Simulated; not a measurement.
# ZrO₂: Seebeck coefficient of electrons by PBEsol and r²SCAN

ZrO₂ (space group C2/m, No. 12), a = 6.122 Å, b = 8.883 Å, c = 5.707 Å and β = 121.4°. The same cell, computed in the unnamed code with PBEsol and r²SCAN; rigid bands, constant relaxation time.

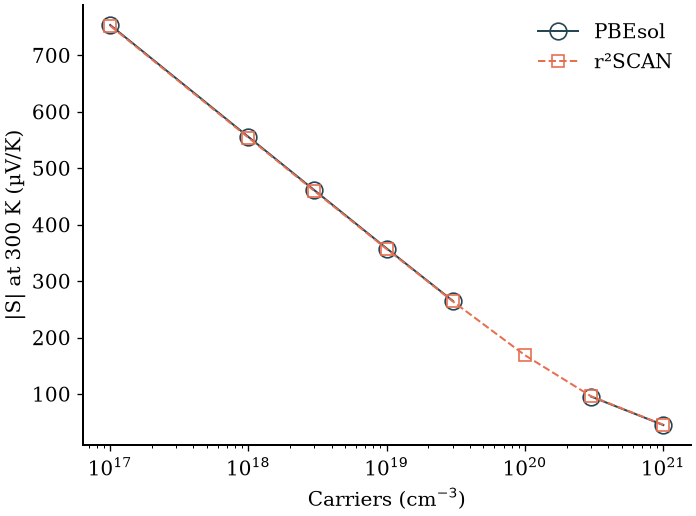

| functional | gap (eV) | |S| at 3 × 10¹⁹ cm⁻³ (µV/K) |
| --- | --- | --- |
| PBEsol | 4.07 | 265 |
| r²SCAN | 4.64 | 264 |

The gap ranges from 4.07 to 4.64 eV, but |S| of electrons at 3 × 10¹⁹ cm⁻³ differs by less than 1 µV/K: with one kind of carrier S depends on the shape of its own band edge, not on the gap. Points that the mesh of k-points doesn't resolve are missing. A crystal with so wide a gap can hardly be doped like this; the curves show what its bands alone would give. The runs have no spin–orbit coupling. ZrO₂ normally takes another structure (P2₁/c).

Wall times in the study that this comes from, which may hold more runs than are used here (unnamed code, ZrO2, 9 atoms, k-mesh 4×4×4, cutoff 600 eV), all on 8 threads of Arm Neoverse V1, shared host:

| run | level | dense mesh | runs | wall time |
| --- | --- | --- | --- | --- |
| SCF | PBEsol | – | 1 | 3.3 s |
| cell relaxation | PBEsol | – | 2 | 7.4 to 21 s each |
| SCF, dense-mesh levels and bands, from a saved state | PBEsol | 6×6×6 | 1 | 11 s |
| SCF and states at listed k-points, from a saved state | PBEsol | – | 1 | 13 s |
| SCF | r2SCAN | – | 1 | 7 s |
| SCF, dense-mesh levels and bands, from a saved state | r2SCAN | 6×6×6 | 1 | 15 s |
| SCF and states at listed k-points, from a saved state | r2SCAN | – | 1 | 17 s |

Each time is that of one step. Some steps read the files of earlier runs, which need not all be listed here.
